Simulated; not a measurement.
Band edges of a single layer of CdIBr (space group of the slab cell P3m1).

Input

```yaml
crystal:
  lattice:
    - [4.17514267, 0.0, 0.0]
    - [-2.08757133, 3.61577961, 0.0]
    - [0.0, 0.0, 16.26075546]
  atoms:
    - { symbol: Cd, position: [0.33333333, 0.66666667, 0.50708674] }
    - { symbol: I, position: [0.66666667, 0.33333333, 0.39973543] }
    - { symbol: Br, position: [0.0, 0.0, 0.60026457] }
basis:
  ecutwfc: 420
kpoints:
  mp_grid: { grid: [18, 18, 1] }
hamiltonian:
  xc: pbe
scf:
  occupations: { method: gaussian, width: 0.05 }
output:
  forces: true
  eigenvalues: true
  eigenstates:
    nscf_kmesh: { grid: [24, 24, 1] }
    top_band: c12
    de_dk: true
    localisation: true
checkpoint:
  write: ck
  compress: false
  write_wavefunctions: false
  write_every: 100000
magnetization:
  noncollinear: true
  spin_orbit: true
```

Command:

```sh
dft run input.yaml --threads 1 --pin off --max-ram 3072MiB --backend cpu --events-out ev --progress --plain --runs-dir out
```

Level of theory: DFT PBE, spin-orbit coupling, plane waves, PAW; levels and slopes on a k mesh at the converged density. Non-magnetic. The levels come from a k mesh of 24×24×1 points. Unrelaxed database geometry. The cell comes from a database of computed structures, not from a measurement.

Masses come from a second pass at points close to the extrema; at the energies drawn a band may no longer be parabolic.

The gap is direct, 2.30 eV at this level of theory (semilocal functionals give gaps that are too small, and can reorder valleys that lie close).

Valence band: one maximum at Γ, mass 0.42 mₑ in all directions. Band 44 forms the valence edge; band 43 meets it there.
Conduction band: one minimum at Γ, mass 0.36 mₑ in all directions (mean of a spin-orbit pair that splits linearly in k, by up to ±0.25 eV Å along the axes); three equivalent minima at M, 0.07 eV above the edge, principal masses 0.43 and 0.76 mₑ (mean of a spin-orbit pair that splits linearly in k, by up to ±0.22 eV Å along the axes). Band 45 forms the conduction edge; band 46 meets it there.

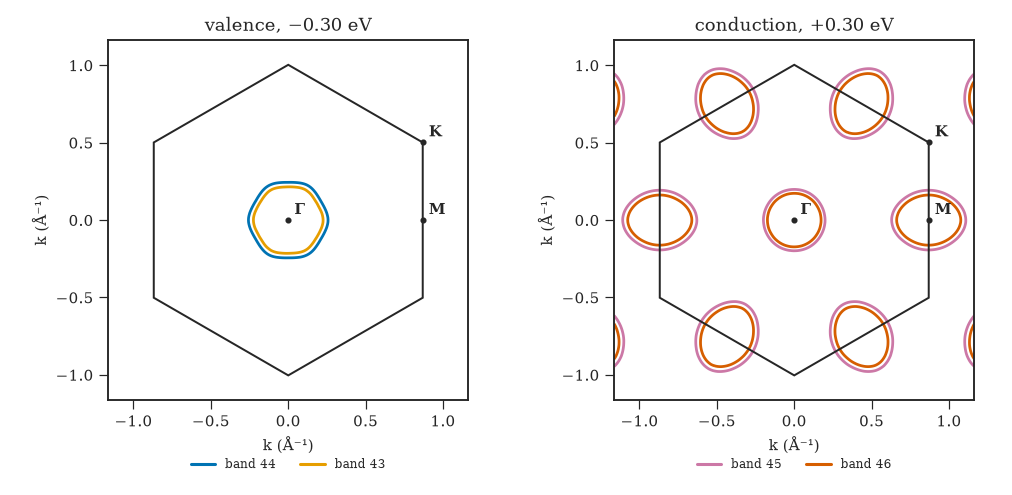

Constant-energy contours near the two band edges, measured from each edge.

Time for the whole run: 7.4 min on 1 thread of Arm Neoverse V1, on a shared host, peak memory 1.2 GiB.
